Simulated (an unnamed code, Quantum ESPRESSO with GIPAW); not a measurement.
# How far relaxation moves the shieldings of BeI2

Shieldings are sensitive to bond lengths. How much do they change when the atoms of BeI2 are relaxed?

The geometry is computed with the unnamed code; DFT, PBE, plane-wave PAW, default files, scalar-relativistic, relaxation.

### 1. The starting structure

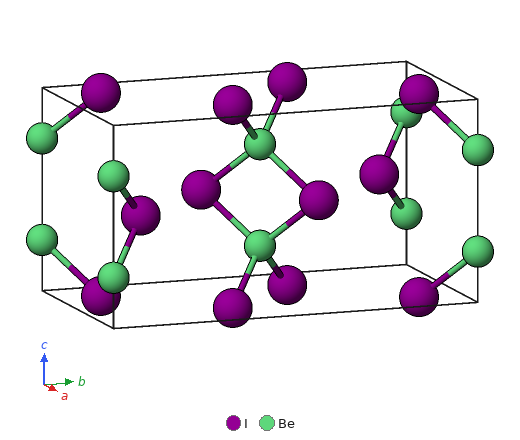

Start, viewed slightly off an axis; iodine purple, beryllium green. This picture shows the conventional cell, with its axes. Some periodic images of atoms are drawn too.

The unnamed code does the relaxation; the shieldings come from Quantum ESPRESSO with GIPAW.

### 2. A first single point

A self-consistent run at fixed geometry supplies the density and the potential.

input.yaml

```yaml
crystal:
  lattice:
    - [-3.0125, 5.658, 3.0175]
    - [3.0125, -5.658, 3.0175]
    - [3.0125, 5.658, -3.0175]
  atoms:
    - { symbol: I, position: [0.61811, 0.27869, 0.8968] }
    - { symbol: I, position: [0.38189, 0.72131, 0.1032] }
    - { symbol: I, position: [0.88189, 0.77869, 0.66058] }
    - { symbol: I, position: [0.11811, 0.22131, 0.33942] }
    - { symbol: Be, position: [0.75, 0.75, 0.0] }
    - { symbol: Be, position: [0.25, 0.25, 0.0] }
kpoints:
  mp_grid: { grid: [5, 5, 5] }
scf:
  occupations: { method: fermi_dirac, width: 0.02 }
hamiltonian:
  xc: pbe
output:
  forces: true
  stress: true
  efg: { quadrupole_moments_barn: { I: -0.68822, Be: 0.05288 } }
  write_density: true
  write_potential: true
  elf: true
  volumetric_format: npy
```

Command:

```console
$ dft run input.yaml --threads 2 --pin off --max-ram 4096MiB --backend cpu --events-out ev --progress --plain --runs-dir out
```

Numbers of over 12 decimals in the logs are rounded to 6 here.

Log:

```text
I: output.efg is read without spin–orbit coupling, which moves field gradients at and beside such atoms by some per cent and up to a factor of two; PAW files take it under magnetization.noncollinear and magnetization.spin_orbit
Engine: dft, aarch64-unknown-linux-gnu
Pseudopotentials: kind: paw
Pseudopotential: I, paw, valence charge 17, recommended cutoff 420 eV (normal), I.paw
Pseudopotential: Be, paw, valence charge 2, recommended cutoff 420 eV (normal), Be.paw
Functional definition: PBE
  parameter kappa = 0.804
  parameter beta = 0.066725
  exchange = pbe_x(kappa = kappa, mu = beta*pi^2/3)
  correlation = pbe_c(beta = beta)
Crystal: 6 atoms, lattice volume = 205.730 Å³
Basis set: ecut = 420 eV, 4051 PW (Γ), exchange–correlation on 96×96×96 points (8 copies of the dense FFT grid, shifted against one another)
Bands: 44, of which v1, the nominal top of the filled ones, is band 36 counted from 1 (35 counted from 0)
Symmetry: 8 space group operations
Space group: Ibam (ITA 72), of the structure as read, at distance tolerance 5.9e-5 Å
k-points: 27 of 125
Non-local potential: I, projectors of the file, l = 0: 2, l = 1: 2, l = 2: 2, l = 3: 2
Non-local potential: Be, projectors of the file, l = 0: 2, l = 1: 2, l = 2: 1
PAW form: soft (Blöchl's): semilocal exchange-correlation on the pseudo side does not see the compensation charge
PAW one-centre angular grid: I, 590 points (default); XC on 64 Gauss nodes
PAW one-centre angular grid: Be, 110 points (default); XC on 64 Gauss nodes
Initial density: superposition of atomic densities (neutral atoms: chi_scale 0, normalization atom), corrected by the library's trained network
Initial wavefunctions: pseudopotential atomic-orbital guess
Functional: x = pbe(κ = 0.804, μ = 0.219515), c = pbe(β = 0.066725)
SCF iter   1: F=—  HF=-30240.521049 eV  |F-HF|=—  |Δ(HF+E_count)|=         —  Δρ=6.80e-4  dr2=1.03e-3  ethr=1.77e-3  ⟨swp⟩=12.3  Hψ=6427  notcnv=0  defer=1
preconditioner: auto → Resta (q_TF=auto, 2.290 Å⁻¹)  ε∞=3.2  [insulator: Δε(μ)=3.867 eV  Ē_g=9.986 eV  σ=0.020 eV  W_gap=1.00  n_scr=36 (ndim 8)  ℏωp=14.6 eV  f_vac=0.121  D(μ)=0.00/eV (n_scr^D=0)  ε∞_Penn≈3.2]
SCF iter   2: F=—  HF=-30240.521824 eV  |F-HF|=—  |Δ(HF+E_count)|=   7.75e-4  Δρ=3.79e-4  dr2=1.75e-4  ethr=1.43e-6  ⟨swp⟩=3.7  Hψ=2928  notcnv=0  defer=75
SCF iter   3: F=—  HF=-30240.522092 eV  |F-HF|=—  |Δ(HF+E_count)|=   2.68e-4  Δρ=1.66e-4  dr2=3.95e-5  ethr=2.43e-7  ⟨swp⟩=2.0  Hψ=1436  notcnv=0  defer=75
SCF iter   4: F=—  HF=-30240.522173 eV  |F-HF|=—  |Δ(HF+E_count)|=   8.16e-5  Δρ=2.38e-5  dr2=2.19e-6  ethr=5.49e-8  ⟨swp⟩=2.0  Hψ=1544  notcnv=0  defer=75
SCF iter   5: F=—  HF=-30240.522175 eV  |F-HF|=—  |Δ(HF+E_count)|=   2.10e-6  Δρ=9.28e-6  dr2=2.34e-7  ethr=3.04e-9  ⟨swp⟩=2.0  Hψ=1539  notcnv=0  defer=75
SCF iter   6: F=-30240.522176 eV  HF=-30240.522176 eV  |F-HF|=2.67e-9  |Δ(HF+E_count)|=   2.44e-7  Δρ=1.97e-6  dr2=1.21e-8  ethr=1.39e-10  ⟨swp⟩=16.1  Hψ=8995  notcnv=0
SCF 1 converged in 6 iterations: F = -30240.522176 eV  dr2 = 1.21e-8
[...]
SCF converged after 6 iterations
Free energy (F): -30240.522176 eV
Harris-Foulkes:  -30240.522176 eV  (|F-HF|=2.67e-9)
Internal energy: -30240.522176 eV  (E = F + TS)
E sigma→0 (E₀):  -30240.522176 eV
Fermi energy:    5.646407 eV
--- Per-component energies (eV) ---
  E_band       = -1621.312957
  E_kinetic    = 791.477250
  E_local      = -8596.885700  (includes V_loc(G=0)·N_el)
  E_nonlocal   = -353.005744
  E_hartree    = 4380.361131
  E_xc         = -548.799442
  E_vxc        = -552.047393  (∫ρ·V_xc dr)
  E_paw        = -19385.464746  (= ΣΔE_a)
  E_vpaw       = -1671.575430  (= ΣTr[D̂ρ^β])
  E_aug_tail   = -0.000008  (compensation charges beyond the density's cutoff)
  E_ewald      = -6528.204917
  E_smearing   = -0.000000  (= −TS)
  E_closure    = 0.000000  (closes the sum)
  Σ components = -30240.522176   (vs F -30240.522176, Δ=0.00e0)
--- Forces (eV/Å), atoms counted from 1 ---
  atom   1  I      0.01244151    -0.01801537     0.00000000
  atom   2  I     -0.01244151     0.01801537    -0.00000000
  atom   3  I      0.01244151     0.01801537    -0.00000000
  atom   4  I     -0.01244151    -0.01801537     0.00000000
  atom   5  Be     0.00000000     0.00000000    -0.00000000
  atom   6  Be    -0.00000000     0.00000000     0.00000000
  max |Σ_I F_I| component: 3.47e-18 eV/Å
--- Stress (GPa, compression-positive) ---
        1.065553      -0.000000      -0.000000
       -0.000000       1.046011       0.000000
       -0.000000       0.000000       0.874042
  P = ⅓ Tr σ = 0.9952 GPa (9.952 kbar)
--- PAW observables at the nuclei: V_zz in 10²¹ V/m², potentials from the cell's mean, atoms counted from 1 ---
  atom   1  I  V_zz =   -37.163493   η = 0.0882   by run symmetry: allowed   C_q = +618.4409 MHz
            electrostatic potential = -8885.489665 V   contact ρ = none
  atom   2  I  V_zz =   -37.163493   η = 0.0882   by run symmetry: allowed   C_q = +618.4409 MHz
            electrostatic potential = -8885.489665 V   contact ρ = none
  atom   3  I  V_zz =   -37.163493   η = 0.0882   by run symmetry: allowed   C_q = +618.4409 MHz
            electrostatic potential = -8885.489665 V   contact ρ = none
  atom   4  I  V_zz =   -37.163493   η = 0.0882   by run symmetry: allowed   C_q = +618.4409 MHz
            electrostatic potential = -8885.489665 V   contact ρ = none
  atom   5  Be V_zz =    +0.028533   η = 0.1946   by run symmetry: allowed   C_q = +0.0365 MHz
            electrostatic potential = -238.572473 V   contact ρ = none
  atom   6  Be V_zz =    +0.028533   η = 0.1946   by run symmetry: allowed   C_q = +0.0365 MHz
            electrostatic potential = -238.572473 V   contact ρ = none
--- Band table (eV; the first three rows and the last of 27) ---
  k-point 0: bands = [... 32 lower, 3.1721, 3.3747, 3.6565, 3.6858, 7.8038, 8.4191, 8.4647, 9.5711, ... 4 higher]
  k-point 1: bands = [... 32 lower, 3.1139, 3.2420, 3.2885, 3.6475, 8.1895, 8.6241, 9.0098, 9.3841, ... 4 higher]
  k-point 2: bands = [... 32 lower, 2.7938, 2.9679, 3.2871, 3.6524, 8.7558, 8.9475, 9.1513, 9.4557, ... 4 higher]
  k-point 26: bands = [... 32 lower, 2.4196, 2.9224, 3.2814, 3.5376, 7.7890, 8.1584, 8.8585, 9.1795, ... 4 higher]
```

Wall time 10 s (2 threads of Arm Neoverse V1, shared host); peak memory 0.59 GiB; 20 s of CPU time.

Reading the cycles: dr2 is the Hartree energy of the density residual (eV), the measure of convergence; HF is the Harris–Foulkes estimate of the energy, which meets the free energy F at convergence.

| Item | Value |
| --- | --- |
| free energy | -30240.5222 eV |
| Fermi energy | 5.646 eV |
| gap by band count | 3.865 eV |
| electrons | 72 |
| symmetry operations | 8 |
| pressure | 0.9952 GPa |
| gap on the k-mesh | 3.865 eV |

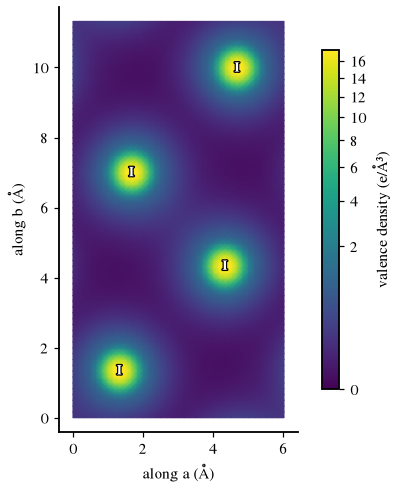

Valence density in the ab plane of the conventional cell at fractional z = 0.000, with atoms of I within 0.2 Å of it. It is the smooth field of the valence electrons, not physical close to the nuclei. The colour scale is stretched toward low values.

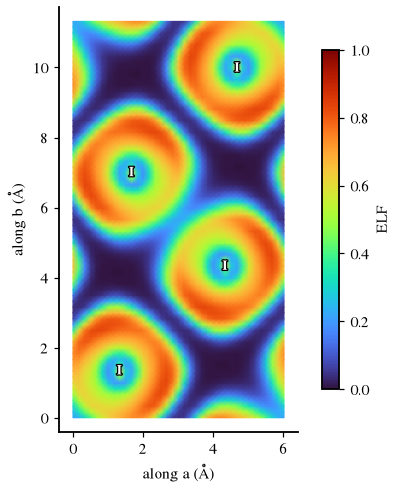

ELF in the ab plane of the conventional cell at fractional z = 0.000, with atoms of I within 0.2 Å of it. It is the smooth field of the valence electrons, not physical close to the nuclei.

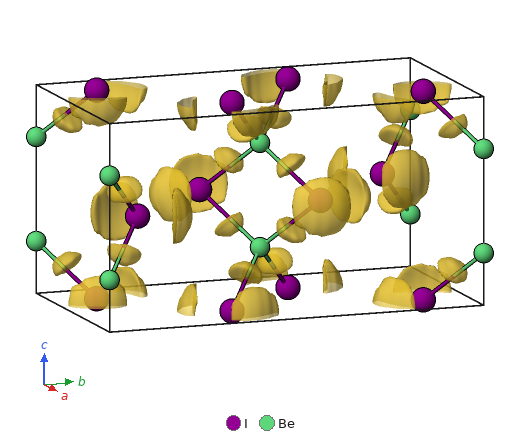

Surface of ELF = 0.78.

At this level the gap is 3.87 eV on the k-mesh of the self-consistent run, which can miss the band edges.

### 3. Relaxation

The atoms that the input leaves free are moved downhill until their forces fall under the threshold; the cell stays fixed.

input.yaml: that of step 2 with these lines changed.

```diff
@@ -15,9 +15,10 @@
 scf:
-  occupations: { method: fermi_dirac, width: 0.02 }
+  occupations: { method: fixed }
 hamiltonian:
   xc: pbe
+relax:
+  f_tol: 0.015
+  max_steps: 80
 output:
   forces: true
-  stress: true
-  efg: { quadrupole_moments_barn: { I: -0.68822, Be: 0.05288 } }
   write_density: true
```

Log:

```text
[...]
Crystal: 6 atoms, lattice volume = 205.730 Å³
Basis set: ecut = 420 eV, 4051 PW (Γ), exchange–correlation on 96×96×96 points (8 copies of the dense FFT grid, shifted against one another)
Bands: 44, of which v1, the nominal top of the filled ones, is band 36 counted from 1 (35 counted from 0)
[... 1 set-up line as in the run before ...]
[...]
k-points: 27 of 125
[...]
SCF iter   1: F=—  HF=-30240.521069 eV  |F-HF|=—  |Δ(HF+E_count)|=         —  Δρ=6.74e-4  dr2=8.82e-4  ethr=1.77e-3  ⟨swp⟩=6.6  Hψ=4950  notcnv=0  defer=147
[...]
SCF iter   6: F=-30240.522175 eV  HF=-30240.522175 eV  |F-HF|=6.37e-10  |Δ(HF+E_count)|=   1.73e-7  Δρ=2.07e-6  dr2=1.92e-8  ethr=1.79e-10  ⟨swp⟩=7.6  Hψ=7525  notcnv=0
SCF 1 converged in 6 iterations: F = -30240.522175 eV  dr2 = 1.92e-8
[...]
relax step   1: F+E_penalty+E_count = -30240.52217550 eV  Δ(F+E_penalty+E_count) = +0.000e0 eV  max|allowed force component| = 1.801e-2 eV/Å  Δτ_max = 0.0000 Å  (6 SCF iters, dr2 threshold 5.63e-6 eV, accepted)
[...]
relax step   2: F+E_penalty+E_count = -30240.52207438 eV  Δ(F+E_penalty+E_count) = +1.011e-4 eV  max|allowed force component| = 2.484e-2 eV/Å  Δτ_max = 0.0074 Å  (5 SCF iters, rejected (line search))
[...]
relax step   3: F+E_penalty+E_count = -30240.52217551 eV  Δ(F+E_penalty+E_count) = -5.854e-9 eV  max|allowed force component| = 1.801e-2 eV/Å  Δτ_max = 0.0000 Å  (5 SCF iters, accepted)
[...]
relax step   4: F+E_penalty+E_count = -30240.52207403 eV  Δ(F+E_penalty+E_count) = +1.015e-4 eV  max|allowed force component| = 2.488e-2 eV/Å  Δτ_max = 0.0074 Å  (5 SCF iters, rejected (line search))
[...]
relax step   5: F+E_penalty+E_count = -30240.52228688 eV  Δ(F+E_penalty+E_count) = -1.114e-4 eV  max|allowed force component| = 1.844e-4 eV/Å  Δτ_max = 0.0028 Å  (4 SCF iters, accepted)
NSCF: frozen V_eff on 27 k-points
the band table was solved once a step of the walk had ended and its energy, with any forces and stress, was formed, with the checks that follow a solve (6805 applications of the Hamiltonian). They found nothing against the state; the energy, forces and stress were not computed again (output.eigenvalues in the input reference)
SCF converged after 4 iterations
Free energy (F): -30240.522287 eV
[...]
Internal energy: -30240.522287 eV  (E = F + TS)
E sigma→0 (E₀):  -30240.522287 eV
Fermi energy:    3.705024 eV
[...]
--- Forces (eV/Å), atoms counted from 1 ---
  atom   1  I     -0.00018440     0.00008525     0.00000000
  atom   2  I      0.00018440    -0.00008525    -0.00000000
  atom   3  I     -0.00018440    -0.00008525    -0.00000000
  atom   4  I      0.00018440     0.00008525     0.00000000
  atom   5  Be     0.00000000     0.00000000    -0.00000000
  atom   6  Be    -0.00000000     0.00000000     0.00000000
  max |Σ_I F_I| component: 2.17e-19 eV/Å
--- Band table (eV; the first three rows and the last of 27) ---
  k-point 0: bands = [... 32 lower, 3.1720, 3.3713, 3.6549, 3.6843, 7.8059, 8.4217, 8.4706, 9.5768, ... 4 higher]
  k-point 1: bands = [... 32 lower, 3.1135, 3.2393, 3.2890, 3.6471, 8.1905, 8.6289, 9.0162, 9.3888, ... 4 higher]
  k-point 2: bands = [... 32 lower, 2.7909, 2.9669, 3.2866, 3.6544, 8.7643, 8.9484, 9.1546, 9.4617, ... 4 higher]
  k-point 26: bands = [... 32 lower, 2.4182, 2.9226, 3.2815, 3.5371, 7.7976, 8.1626, 8.8672, 9.1807, ... 4 higher]
--- Relaxed structure (5 steps of the walk, 3 accepted, 0 SCFs on fresh bases) ---
  F+E_penalty+E_count = -30240.52228688 eV   max|allowed force component| = 1.844e-4 eV/Å
  atoms:
    - { symbol: I, position: [0.617869, 0.278782, 0.896651] }
    - { symbol: I, position: [0.382131, 0.721218, 0.103349] }
    - { symbol: I, position: [0.882131, 0.778782, 0.660913] }
    - { symbol: I, position: [0.117869, 0.221218, 0.339087] }
    - { symbol: Be, position: [0.750000, 0.750000, 0] }
    - { symbol: Be, position: [0.250000, 0.250000, 0] }
```

The job ended after 29 s (2 threads; peak memory 0.57 GiB).

No atom moved by 0.005 Å in the relaxation.

### 4. Shieldings on the relaxed structure

The current that a uniform magnetic field induces gives the shielding at each nucleus.

pw.x and gipaw.x (a patched development version of Quantum ESPRESSO), PBE, 55 Ry, mesh 5×5×5.

nmr.in

```
&inputgipaw
  job = 'nmr'
  prefix = 'x'
  tmp_dir = './tmp/'
  restart_mode = 'from_scratch'
  verbosity = 'low'
  q_gipaw = 0.01
  spline_ps = .true.
  conv_threshold = 1.0d-14
  use_nmr_macroscopic_shape = .true.
  pawproj(1) = .true.
  pawproj(2) = .true.
/
```

Command:

```console
$ mpirun -np 2 gipaw.x -in nmr.in > nmr.out
```

Log:

```text
[a note of our patched build left out]

     Parallelizing q-star over 1 images

     IMPORTANT: XC functional enforced from input :
     Exchange-correlation= PBE
                           (   1   4   3   4   0   0   0)
     Any further DFT definition will be discarded
     Please, verify this is what you really want

     In I.pbe-n-kjpaw_psl.1.0.0-gipaw.UPF the largest augmentation function (projectors 1 and 4, L = 1) is 6.9 times
     as large as its charge; the limit is 4.5
     Functions over the limit replaced by smooth ones with the moment of the charge, as in the saved run: 1

     In Be.pbe-n-kjpaw_psl.1.0.0-gipaw.UPF the largest augmentation function (projectors 2 and 4, L = 1) is 6.4 times
     as large as its charge; the limit is 4.5
     Functions over the limit replaced by smooth ones with the moment of the charge, as in the saved run: 1
[...]
alpha_pv=     24.7183 eV

     spline_ps is .false., expect some extrapolation errors

     q-space interpolation up to    66.00 Rydberg

     GIPAW job: nmr
     NMR macroscopic correction: yes
[...]
Atom  4  I   pos: (  0.188128  0.188265  0.000000)  para_lq sigma:         806.19
[...]
Atom  5  Be  pos: (  0.000000 -0.000000  0.638874)  para_lq sigma:          -2.06
[...]
Atom  6  Be  pos: (  0.000000  0.000000  0.212958)  para_lq sigma:          -2.06
[...]
Total NMR chemical shifts in ppm: ---------------------------------------
     (adopting the Simpson convention for anisotropy and asymmetry)-----------

     Atom  1  I   pos: (  0.237082  0.986884  0.000000)  Total sigma:        4197.30
[...]
I       1    anisotropy:     64.13    eta:    0.6630
[...]
Atom  2  I   pos: (  0.188128 -0.188265  0.425916)  Total sigma:        4197.30
[...]
Atom  3  I   pos: (  0.237082  0.610354  0.425916)  Total sigma:        4197.30
[...]
Atom  4  I   pos: (  0.188128  0.188265  0.000000)  Total sigma:        4197.30
[...]
Atom  5  Be  pos: (  0.000000 -0.000000  0.638874)  Total sigma:          93.61
[...]
Be      5    anisotropy:     -5.41    eta:    0.0170
[...]
Atom  6  Be  pos: (  0.000000  0.000000  0.212958)  Total sigma:          93.61
[...]
```

Hardware: 2 MPI ranks.

Before and after, with the shape term (7.8 ppm in this log) taken off:

```
site  atom no.  mean bond before (Å)  after (Å)  σ_iso before (ppm)  after (ppm)
   I         1                 2.417      2.415              4188.3       4189.5
  Be         5                 2.417      2.415               85.82        85.86
```

### 5. Summary of results

```yaml
sigma_iso_of_i: 4190 ppm
sigma_iso_of_be: 85.86 ppm
```

What this shows: The largest change of shielding is +1.2 ppm, on I. The largest move of an atom is 0.003 Å in the cell's frame. Spin-orbit coupling is missing, which matters for I; it can also move field gradients at such atoms, by some per cent and up to a factor of two. The scalar-relativistic files are used with non-relativistic response operators, which weighs most on the heavy atoms' own shieldings. This build of gipaw.x prints that it is not audited and that its numbers are no references by themselves. The session's other runs are not shown; 0 of its 12 runs failed.

[Banner, clock, file and message-heading lines were taken out of the pw.x and gipaw.x logs.]

[Logs are printed without paths, hosts, clocks, repeated set-up lines and the standing remarks that a program may print on its own settings, such as how far it seeks lower states.]

[Hosts, paths, dates, database ids (printed as entryN), source tags and the programs' standing remarks are cut or masked in the printed files.]

[This study's Quantum ESPRESSO runs used a patched development version (8.0dev).]
